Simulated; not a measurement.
# Run report: BN, single-point calculation

The run: single-point calculation of BN (P6₃/mmc, 4 atoms in the cell). Method and program: DFT PBE, scalar-relativistic, plane waves, PAW, no spin polarisation.

The structure derives from an entry of the Crystallography Open Database.

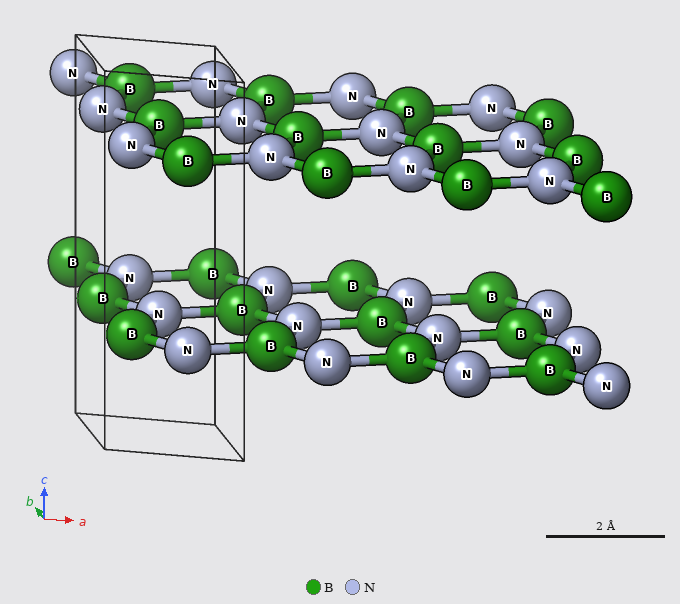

The structure as given in the input (ball-and-stick view of the cell of the calculation, repeated 4 × 3 × 1, seen slightly off an axis). Near neighbours in the crystal (not all of them lie inside the picture): B has 3 N at 1.44 Å; N has 3 B at 1.44 Å.

Key numbers:

- outcome: converged
- space group (tolerance 0.01 Å): P6₃/mmc (194)
- electrons treated: 16
- free energy: −1084.8019 eV
- Fermi energy: 6.941 eV
- gap on the k-point mesh: 4.29 eV
- pressure: 5.07 GPa
- largest force (length of the vector): under 0.001 eV/Å
- hardware: 1 thread of Intel Xeon @ 2.50GHz (Skylake/Cascade Lake), 192 GiB of memory available, shared host
- wall time: 2.4 s
- peak memory: 0.35 GiB

The input:
```yaml
crystal:
  lattice:
    - [2.49824, 0.0, 0.0]
    - [-1.24912, 2.1635393048, 0.0]
    - [0.0, 0.0, 6.6357]
  atoms:
    - { symbol: B, position: [0.3333333333, 0.6666666667, 0.25] }
    - { symbol: B, position: [0.6666666667, 0.3333333333, 0.75] }
    - { symbol: "N", position: [0.3333333333, 0.6666666667, 0.75] }
    - { symbol: "N", position: [0.6666666667, 0.3333333333, 0.25] }
basis:
  ecutwfc: 420
kpoints:
  mp_grid: { grid: [12, 12, 4] }
hamiltonian:
  xc: pbe
scf:
  occupations: { method: gaussian, width: 0.1 }
output:
  forces: true
  stress: true
  eigenvalues: true
```

Launch command:
```bash
dft run input.yaml --threads 1 --pin off --max-ram 2560MiB --backend cpu --events-out ev --progress --plain --runs-dir out
```

Log:
```
Engine: dft, x86_64-unknown-linux-gnu
Pseudopotentials: kind: paw
Pseudopotential: B, paw, valence charge 3, recommended cutoff 420 eV (normal), B.paw
Pseudopotential: N, paw, valence charge 5, recommended cutoff 420 eV (normal), N.paw
Functional definition: PBE
  parameter kappa = 0.804
  parameter beta = 0.06672455060314922
  exchange = pbe_x(kappa = kappa, mu = beta*pi^2/3)
  correlation = pbe_c(beta = beta)
Crystal: 4 atoms, lattice volume = 35.866 Å³
Basis set: ecut = 420 eV, 689 PW (Γ), exchange–correlation on 36×36×90 points (8 copies of the dense FFT grid, shifted against one another)
Bands: 12, of which v1, the nominal top of the filled ones, is band 8 counted from 1 (7 counted from 0)
Symmetry: 24 space group operations
Space group: P63/mmc (ITA 194), of the structure as read, at distance tolerance 3.3e-5 Å
k-points: 57 of 576
Non-local potential: B, projectors of the file, l = 0: 2, l = 1: 2, l = 2: 1
Non-local potential: N, projectors of the file, l = 0: 2, l = 1: 2, l = 2: 1
PAW form: soft (Blöchl's): semilocal exchange-correlation on the pseudo side does not see the compensation charge
PAW one-centre angular grid: B, 110 points (default); XC on 64 Gauss nodes
PAW one-centre angular grid: N, 110 points (default); XC on 64 Gauss nodes
Initial density: superposition of atomic densities (neutral atoms: chi_scale 0, normalization atom), corrected by the library's trained network
Initial wavefunctions: pseudopotential atomic-orbital guess
Functional: x = pbe(κ = 0.804, μ = 0.2195149727645171), c = pbe(β = 0.06672455060314922)
SCF iter   1: F=—  HF=-1084.800436 eV  |F-HF|=—  |Δ(HF+E_count)|=         —  Δρ=1.47e-3  dr2=2.09e-4  ethr=1.77e-3  ⟨swp⟩=6.4  Hψ=4100  notcnv=0
preconditioner: auto → none  [insulator: Δε(μ)=4.289 eV  Ē_g=15.893 eV  σ=0.100 eV  W_gap=1.00  n_scr=4 (ndim 8)  ℏωp=24.8 eV  f_vac=0.022  D(μ)=0.00/eV (n_scr^D=0)  ε∞_Penn≈3.4]
SCF iter   2: F=—  HF=-1084.801479 eV  |F-HF|=—  |Δ(HF+E_count)|=   1.04e-3  Δρ=7.41e-4  dr2=4.19e-5  ethr=1.31e-6  ⟨swp⟩=2.2  Hψ=1552  notcnv=0
SCF iter   3: F=—  HF=-1084.801782 eV  |F-HF|=—  |Δ(HF+E_count)|=   3.03e-4  Δρ=3.30e-4  dr2=8.79e-6  ethr=2.62e-7  ⟨swp⟩=2.0  Hψ=1107  notcnv=0
iter 4 did not close the SCF: its close was put off for the readings that it lacked (scf_convergence_deferred on its scf_iter line)
SCF iter   4: F=-1084.801853 eV  HF=-1084.801853 eV  |F-HF|=3.41e-7  |Δ(HF+E_count)|=   7.07e-5  Δρ=2.37e-5  dr2=6.96e-8  ethr=5.49e-8  ⟨swp⟩=2.1  Hψ=1140  notcnv=0
iter 5 did not close the SCF: its close was put off for the readings that it lacked (scf_convergence_deferred on its scf_iter line)
SCF iter   5: F=-1084.801853 eV  HF=-1084.801853 eV  |F-HF|=5.65e-9  |Δ(HF+E_count)|=   3.74e-7  Δρ=4.65e-6  dr2=5.04e-9  ethr=4.35e-10  ⟨swp⟩=2.0  Hψ=1136  notcnv=0
SCF iter   6: F=-1084.801853 eV  HF=-1084.801853 eV  |F-HF|=2.24e-10  |Δ(HF+E_count)|=   8.05e-9  Δρ=6.00e-7  dr2=7.04e-11  ethr=3.15e-11  ⟨swp⟩=1.8  Hψ=2325  notcnv=0
SCF 1 converged in 6 iterations: F = -1084.801853 eV  dr2 = 7.04e-11
  greatest PAW one-centre occupation: 0.798 electrons in one spin orbital (limit 2), on the N atom at site 3 (counted from 0), in its partial waves of l = 0
SCF converged after 6 iterations
Free energy (F): -1084.801853 eV
Harris-Foulkes:  -1084.801853 eV  (|F-HF|=2.24e-10)
Internal energy: -1084.801853 eV  (E = F + TS)
E sigma→0 (E₀):  -1084.801853 eV
Fermi energy:    6.940631 eV
--- Per-component energies (eV) ---
  E_band       = -37.450014
  E_kinetic    = 367.634164
  E_local      = -693.889893  (includes V_loc(G=0)·N_el)
  E_nonlocal   = 115.817591
  E_hartree    = 223.929416
  E_xc         = -184.631247
  E_vxc        = -229.080226  (∫ρ·V_xc dr)
  E_paw        = -413.730874  (= ΣΔE_a)
  E_vpaw       = -45.790784  (= ΣTr[D̂ρ^β])
  E_aug_tail   = 0.000198  (compensation charges beyond the density's cutoff)
  E_ewald      = -499.931209
  E_smearing   = -0.000000  (= −TS)
  E_closure    = -0.000000  (closes the sum)
  Σ components = -1084.801853   (vs F -1084.801853, Δ=0.00e0)
--- Forces (eV/Å), atoms counted from 1 ---
  atom   1  B      0.00000000    -0.00000000    -0.00000000
  atom   2  B     -0.00000000     0.00000000     0.00000000
  atom   3  N     -0.00000000    -0.00000000    -0.00000000
  atom   4  N     -0.00000000     0.00000000     0.00000000
  max |Σ_I F_I| component: 3.70e-17 eV/Å
--- Stress (GPa, compression-positive) ---
        6.119349      -0.000000       0.000000
       -0.000000       6.119349       0.000000
        0.000000       0.000000       2.984649
  P = ⅓ Tr σ = 5.0744 GPa (50.744 kbar)
--- Band table (eV; the first three rows and the last of 57) ---
  k-point 0: bands = ["-13.0436", "-12.7483", "-1.4564", "0.6704", "3.4723", "3.4723", "3.5094", "3.5094", "10.0608", "15.1420", "16.4271", "16.4271"]
  k-point 1: bands = ["-13.0025", "-12.7940", "-1.1968", "0.2862", "3.4778", "3.4778", "3.5036", "3.5036", "10.7627", "14.2440", "16.4450", "16.4450"]
  k-point 2: bands = ["-12.9007", "-12.9007", "-0.5146", "-0.5146", "3.4903", "3.4903", "3.4903", "3.4903", "12.4359", "12.4359", "16.4878", "16.4878"]
  k-point 56: bands = ["-9.2021", "-9.2021", "-3.1384", "-3.1384", "-2.3641", "-2.3641", "4.7929", "4.7929", "9.4565", "9.4565", "16.8378", "16.8378"]
```

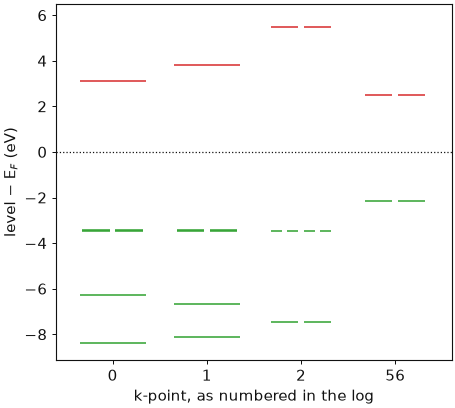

Kohn–Sham levels near the Fermi level (dotted) at the few k-points that the log prints; levels within 0.02 eV of each other stand side by side. Among these points the highest filled and lowest empty levels are 4.66 eV apart; the gap on the full mesh, 4.29 eV, has an edge at a point that isn't printed.
